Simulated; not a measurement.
# C₃H₁₀BNSi: reading failed and doubtful runs

3 inputs were typed for C₃H₁₀BNSi. Each is run as it stands; the log then has to tell whether the result can be used.

Method: the settings change from run to run; program: unnamed code, Gaussian basis.

### Step 1. The molecule

The geometry comes from an earlier relaxation with PBE0-D4 in a triple-zeta def2 set; it is a stationary point, not always the lowest conformer.

16 atoms, charge 0, spin multiplicity 1.

Atoms are counted from 1 here; the program's logs count them from 0.

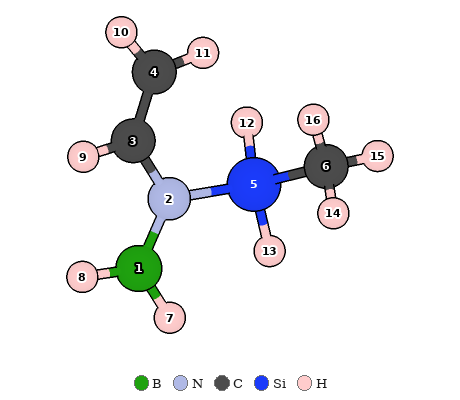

The structure; boron green, nitrogen light blue, carbon dark grey, silicon blue, hydrogen pink; atoms are numbered from 1 in the order of the file.

### Step 2. Input 1

Input file in.yaml:

```yaml
crystal:
  periodic: [false, false, false]
  atoms:
    - {symbol: B, position_ang: [-1.481597, -4.161460, 2.250138]}
    - {symbol: N, position_ang: [0.113786, -1.841639, 0.963629]}
    - {symbol: C, position_ang: [2.249423, -2.463138, -1.178635]}
    - {symbol: C, position_ang: [3.959663, -0.530930, -2.555105]}
    - {symbol: Si, position_ang: [-0.643644, 1.855211, 1.947021]}
    - {symbol: C, position_ang: [-2.567376, 3.829523, -1.084827]}
    - {symbol: H, position_ang: [-3.307605, -3.623205, 4.062930]}
    - {symbol: H, position_ang: [-0.976948, -6.633514, 1.488224]}
    - {symbol: H, position_ang: [2.433131, -4.792786, -1.677759]}
    - {symbol: H, position_ang: [5.533705, -1.295382, -4.166852]}
    - {symbol: H, position_ang: [3.893181, 1.813366, -2.128717]}
    - {symbol: H, position_ang: [2.182432, 3.336016, 2.669825]}
    - {symbol: H, position_ang: [-2.503454, 1.722966, 4.617082]}
    - {symbol: H, position_ang: [-4.698358, 2.810165, -1.527350]}
    - {symbol: H, position_ang: [-2.949579, 6.122036, -0.465909]}
    - {symbol: H, position_ang: [-1.287580, 3.803269, -3.116229]}
basis:
  gaussian: {orbitals: def2-TZVPD, fitting: {mean_field: cc-pVTZ-jkfit}}
hamiltonian: {xc: {name: rPW86-PBE}}
output: {forces: true}
```

Run with:

```sh
dft run in.yaml --threads 4 --pin off --events-out ev --progress --plain --max-ram 11315MiB
```

Standard output:

```text
Functional definition: rPW86-PBE
  name "rPW86-PBE"
  cite "Murray, Lee & Langreth, J. Chem. Theory Comput. 5, 2754 (2009) doi:10.1021/ct900365q"
  cite "Perdew, Burke & Ernzerhof, Phys. Rev. Lett. 77, 3865 (1996) doi:10.1103/PhysRevLett.77.3865"
  parent pbe
  exchange = rpw86_x
  correlation = pbe_c
816 factors; integrals over basis functions are off by at most 5.6e-1 eV
mean field evaluation 1: about -13217.6908 eV, gradient 1.3e2 eV
mean field evaluation 2: about -12693.6745 eV, gradient 2.1e2 eV
mean field evaluation 4: about -13116.2785 eV, gradient 1.5e2 eV
mean field evaluation 8: about -13277.8436 eV, gradient 5.2e0 eV
mean field evaluation 16: about -13278.3868 eV, gradient 3.2e-5 eV
mean field evaluation 32: about -13273.0293 eV, gradient 2.8e1 eV
mean field evaluation 64: about -13278.3663 eV, gradient 9.5e-2 eV
mean field evaluation 96: about -13275.6204 eV, gradient 1.6e1 eV
mean field evaluation 128: about -13277.0622 eV, gradient 8.9e0 eV
mean field evaluation 160: about -13278.3625 eV, gradient 7.7e-2 eV
mean field -13278.38680304 eV, -487.9717145978 hartree, gradient 1.7e-6 eV, S^2 0.000000; 9 other end points of the search recorded, 0 dependent functions left out
the calculation of the forces begins
reference -13278.38710888 eV, -487.9717258373 hartree; 27, 27 occupied and 291, 291 virtual orbitals, 816 factors
Total energy: -13278.38710888 eV, -487.9717258373 hartree
Atom 0 at    -1.481597    -4.161460     2.250138 Å, force    -0.159542    -0.208145     0.092403 eV/Å
Atom 1 at     0.113786    -1.841639     0.963629 Å, force     0.125667    -0.464324    -0.193263 eV/Å
Atom 2 at     2.249423    -2.463138    -1.178635 Å, force    -0.000649    -1.051405     0.046549 eV/Å
Atom 3 at     3.959663    -0.530930    -2.555105 Å, force     0.449857     0.462649    -0.602949 eV/Å
Atom 4 at    -0.643644     1.855211     1.947021 Å, force     0.221800     0.075856     0.727128 eV/Å
Atom 5 at    -2.567376     3.829523    -1.084827 Å, force    -0.765279     0.753344    -1.161894 eV/Å
Atom 6 at    -3.307605    -3.623205     4.062930 Å, force     0.936450    -0.261412    -0.926052 eV/Å
Atom 7 at    -0.976948    -6.633514     1.488224 Å, force    -0.240084     1.259336     0.379303 eV/Å
Atom 8 at     2.433131    -4.792786    -1.677759 Å, force    -0.162609     1.943982     0.379855 eV/Å
Atom 9 at     5.533705    -1.295382    -4.166852 Å, force    -1.211509     0.744487     1.336586 eV/Å
Atom 10 at     3.893181     1.813366    -2.128717 Å, force     0.167571    -1.879374    -0.373072 eV/Å
Atom 11 at     2.182432     3.336016     2.669825 Å, force    -0.912776    -0.490617    -0.227160 eV/Å
Atom 12 at    -2.503454     1.722966     4.617082 Å, force     0.626785     0.039659    -0.881597 eV/Å
Atom 13 at    -4.698358     2.810165    -1.527350 Å, force     1.642968     0.801250     0.326902 eV/Å
Atom 14 at    -2.949579     6.122036    -0.465909 Å, force     0.286752    -1.755855    -0.488604 eV/Å
Atom 15 at    -1.287580     3.803269    -3.116229 Å, force    -1.005404     0.030569     1.565865 eV/Å
Dipole moment:     0.076361    -0.168556     0.173064 e Å
```

It took 37 s on 4 threads of Arm Neoverse V2, shared host.

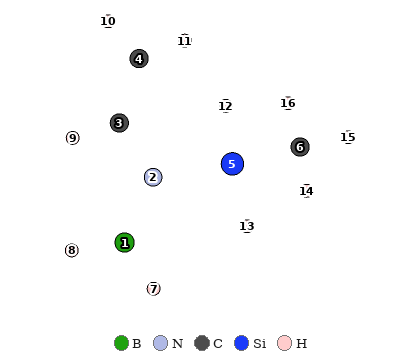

The geometry of this input.

**Diagnosis.** The run converged, but a converged run isn't a right one. The geometry is stretched to more than twice its size. The shortest distance is 2.38 Å (C4–H10), against 1.08 Å in the relaxed molecule. Its energy is no property of the relaxed molecule. Fix: use the relaxed coordinates.

### Step 3. Input 2

Input file in.yaml:

```yaml
crystal:
  periodic: [false, false, false]
  atoms:
    - {symbol: B, position_ang: [-0.720434, -1.908940, 1.010547]}
    - {symbol: N, position_ang: [0.036363, -0.915024, 0.373398]}
    - {symbol: C, position_ang: [0.969470, -1.080385, -0.480565]}
    - {symbol: C, position_ang: [1.770315, -0.241653, -1.140727]}
    - {symbol: Si, position_ang: [-0.246892, 0.884762, 0.893415]}
    - {symbol: C, position_ang: [-1.166951, 1.739256, -0.511966]}
    - {symbol: H, position_ang: [-1.486391, -1.642427, 1.842120]}
    - {symbol: H, position_ang: [-0.483148, -3.015746, 0.734307]}
    - {symbol: H, position_ang: [1.095693, -2.121789, -0.782324]}
    - {symbol: H, position_ang: [2.552224, -0.563769, -1.886985]}
    - {symbol: H, position_ang: [1.779838, 0.804835, -0.942292]}
    - {symbol: H, position_ang: [0.962307, 1.456394, 1.253462]}
    - {symbol: H, position_ang: [-1.122848, 0.816889, 2.057897]}
    - {symbol: H, position_ang: [-2.180237, 1.186156, -0.727815]}
    - {symbol: H, position_ang: [-1.390175, 2.741471, -0.121044]}
    - {symbol: H, position_ang: [-0.548394, 1.698118, -1.425740]}
basis:
  gaussian: {orbitals: x2c-TZVPPall}
hamiltonian: {xc: {name: wB97M-V}, dispersion: d4}
```

The command is unchanged.

Standard output:

```text
Error: invalid value for `hamiltonian.dispersion`: no damping is tabulated for this functional; type it, or the functional that lends it
```

Run time: 0.05 s. Hardware: 4 threads of Arm Neoverse V2, shared host.

**Diagnosis.** Refused before any calculation. The dispersion term doesn't go with the functional. Its coordinates are also moved off the relaxed structure (shortest distance 1.07 Å, against 1.08 Å), and have to be restored too. Fix: leave the dispersion key out, since this functional holds its own nonlocal correlation.

### Step 4. Input 3

Input file in.yaml:

```yaml
crystal:
  periodic: [false, false, false]
  atoms:
    - {symbol: B, position_ang: [-0.673453, -1.891573, 1.022790]}
    - {symbol: N, position_ang: [0.051721, -0.837109, 0.438013]}
    - {symbol: C, position_ang: [1.022465, -1.119608, -0.535743]}
    - {symbol: C, position_ang: [1.799847, -0.241332, -1.161411]}
    - {symbol: Si, position_ang: [-0.292565, 0.843278, 0.885010]}
    - {symbol: C, position_ang: [-1.166989, 1.740692, -0.493103]}
    - {symbol: H, position_ang: [-1.503457, -1.646911, 1.846786]}
    - {symbol: H, position_ang: [-0.444067, -3.015234, 0.676466]}
    - {symbol: H, position_ang: [1.105968, -2.178539, -0.762618]}
    - {symbol: H, position_ang: [2.515321, -0.588810, -1.894023]}
    - {symbol: H, position_ang: [1.769628, 0.824257, -0.967599]}
    - {symbol: H, position_ang: [0.992015, 1.516371, 1.213557]}
    - {symbol: H, position_ang: [-1.137933, 0.783166, 2.098673]}
    - {symbol: H, position_ang: [-2.135617, 1.277348, -0.694250]}
    - {symbol: H, position_ang: [-1.340718, 2.782744, -0.211777]}
    - {symbol: H, position_ang: [-0.585264, 1.728759, -1.416468]}
basis:
  gaussian: {orbitals: LANL2DZ, fitting: {mean_field: def2-universal-jkfit}, point_charges: [{charge: 0.50, position_ang: [7.234, 0.983, 0.261]}]}
total_charge: 1
magnetization: {spin_polarized: true, initial_magnetization: 1}
hamiltonian: {xc: {name: r2SCAN}}
scf: {lower_state_search: off}
output: {forces: true}
```

The command is unchanged.

Standard output:

```text
Error: <dir> can't be read: No such file or directory (os error 2)
```

Wall time 0.05 s (4 threads of Arm Neoverse V2, shared host).

What is wrong: Nothing was computed: the input was turned down at the start. The line that matters: «<dir> can't be read: No such file or directory (os error 2)» The basis set isn't in the library under that name. The cure: choose a basis that the program's library holds for every element. The input also asks for charge 1 and multiplicity 2, not those of the species named; set them back first.

### Step 5. Summary

```csv
input,level,ended,cause,time
1,rPW86-PBE/def2-TZVPD,converged,the geometry is stretched to more than twice its size,37 s
2,wB97M-V/x2c-TZVPPall,refused,the dispersion term doesn't go with the functional,0.05 s
3,r2SCAN/LANL2DZ,refused,the basis set isn't in the library under that name,0.05 s
```

In words: 1 converged, 2 refused. A refusal costs next to no computing time. The dangerous case is the input that converges on a wrong geometry, charge, spin, basis or grid: often only a look at the input shows it.
